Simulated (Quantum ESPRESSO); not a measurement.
# Neighbours in LaOs₂, shell by shell

LaOs₂ in the cubic space group Fd3̄m, with a = 7.656 Å. This is the relaxed structure, by PBEsol in Quantum ESPRESSO.

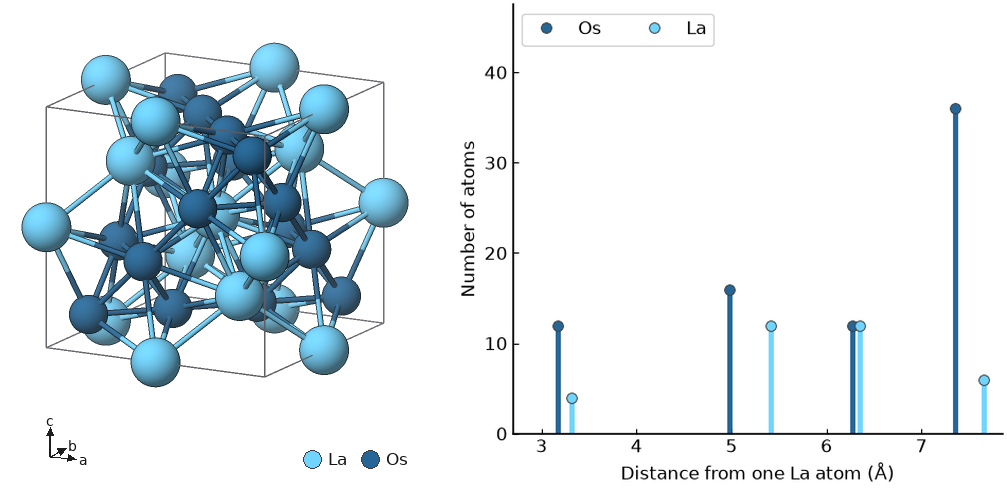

Counting outward from one La, the atoms come in shells: 12 Os at 3.17 Å, 4 La at 3.32 Å, 16 Os at 4.97 Å and 12 La at 5.41 Å. A pair distribution function has its peaks at these distances, each broadened by the atoms' motion. The nearest other La atoms lie 3.32 Å away, 1.04 times as far as the first shell.

| distance (Å) | element | atoms |
| --- | --- | --- |
| 3.174 | Os | 12 |
| 3.315 | La | 4 |
| 4.973 | Os | 16 |
| 5.413 | La | 12 |
| 6.275 | Os | 12 |
| 6.348 | La | 12 |
| 7.351 | Os | 36 |
| 7.656 | La | 6 |

Run time: 20 min on 4 MPI ranks of Arm Neoverse V1, shared host (Quantum ESPRESSO's pw.x, cell relaxation, PBEsol, LaOs2, 6 atoms, k-mesh 8×8×8, cutoff 1496.6 eV).

[This study's Quantum ESPRESSO runs used version 7.5.]
